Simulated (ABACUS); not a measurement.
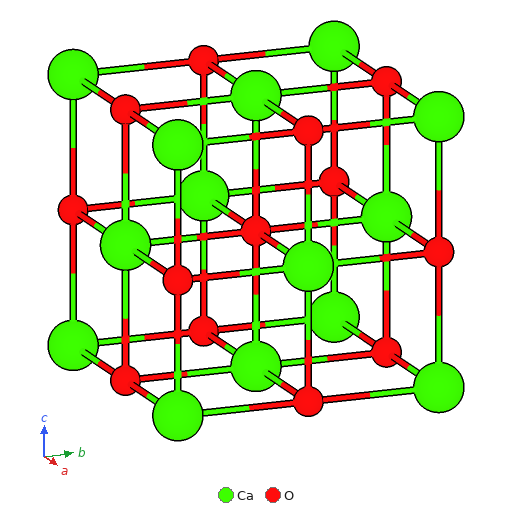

System: CaO, space group Fm-3m (No. 225). The picture shows the conventional cell.

Input file:
```
INPUT_PARAMETERS
suffix              CaO
calculation         scf
basis_type          lcao
pseudo_dir          ./
orbital_dir         ./
symmetry            1
dft_functional      pbe
ecutwfc             100
pseudo_rcut         10
nspin               1
nbands              12
ks_solver           genelpa
smearing_method     fd
smearing_sigma      0.00367493
scf_thr             1e-07
scf_nmax            100
mixing_type         broyden
mixing_beta         0.7
cal_force           1
cal_stress          1
out_mul             1
```

Command:
```bash
OMP_NUM_THREADS=1 mpirun -np 4 abacus > log
```

Computed with ABACUS 3.10.1: DFT in plane waves or numerical atomic orbitals with pseudopotentials, no spin polarisation; energies at scaled volumes of the given cell, shape and fractions fixed, counted from the fit's minimum, third-order Birch-Murnaghan fit. Level: PBE.

```
         setting              value
          k mesh              9×9×9
     occupations        Fermi–Dirac
  smearing width            0.05 eV
      potentials  SG15 ONCV 1.2 PBE
     wave cutoff            1361 eV
  density cutoff            5442 eV
program settings          basis DZP
```

Predict the energy and pressure against volume. The volume takes the values 13.05, 13.61, 14.16, 14.72 Å³/atom.

A third-order Birch–Murnaghan fit gives V0 = 14.17 Å³/atom, B0 = 105 GPa and B′ = 4.5. The energy is 33.18 meV/atom at volume 13.05 Å³/atom and 6.58 meV/atom at 14.72 Å³/atom; the lowest computed point is at volume 14.16 Å³/atom (0.00 meV/atom), and no other minimum shows. The pressure falls from 10.28 GPa at volume 13.05 Å³/atom to −3.68 GPa at 14.72 Å³/atom, and changes sign near 14.17 Å³/atom.

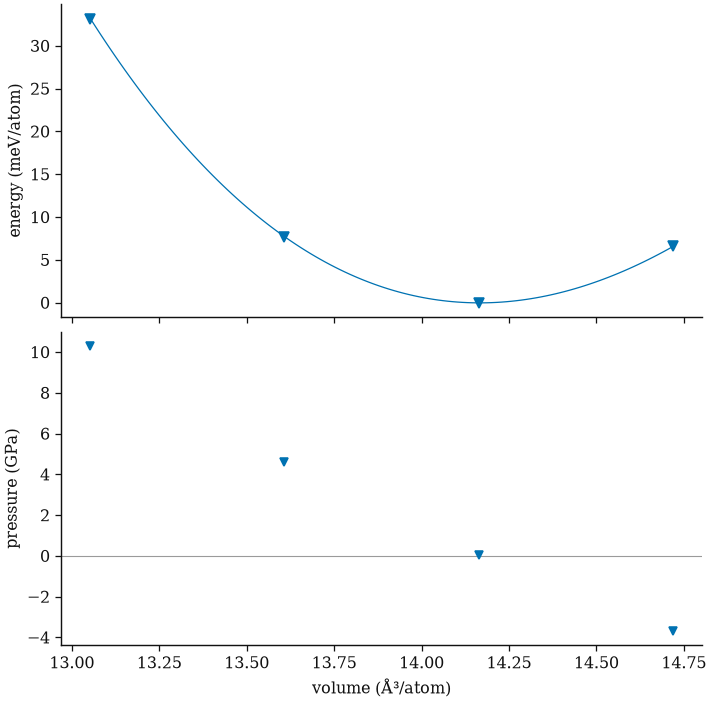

Limits of the calculation: home made orbitals.

Time and hardware: 5 timed runs behind this (PBE equation of state; inputs of 2 atoms) needed 8.7 to 37 s of wall time each (median 9.6 s), on 4 MPI ranks of Intel Xeon Platinum 8375C (Ice Lake). The hosts were shared with other jobs, which can slow a run.
